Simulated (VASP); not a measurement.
# Spin-resolved density of states of CoO

CoO in the cubic space group Fm3̄m, a = 4.175 Å. Computed with PBEsol+U in VASP (16 × 16 × 16 k-points). An effective U acts on Co d (4 eV). Moments: Co 2.7 μB and O 0.3 μB, all in one direction; whether another order lies lower isn't shown here. Projections count the spheres around the atoms.

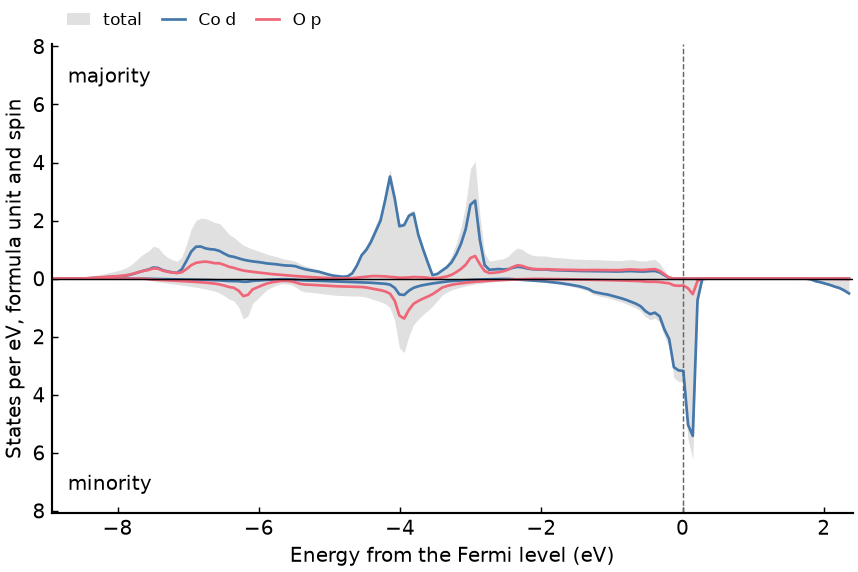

The net spin moment, the surplus of filled majority states, is 3.00 μB per formula unit. At the Fermi level the two spins have 0 (majority) and 3.5 (minority) states per eV and formula unit. Minority states prevail there. A measurement may find a gap here, which a calculation loses easily through its functional, its magnetic order or a cell that keeps atoms alike.

The cell's volume is 6 % below the measured one.

Measured cost: 73 s on 2 MPI ranks of AMD EPYC 7R43 (Zen 3), shared host (VASP, SCF and DOS, PBEsol+U, spin-polarised, CoO, 2 atoms, k-mesh 16×16×16, cutoff 520 eV).
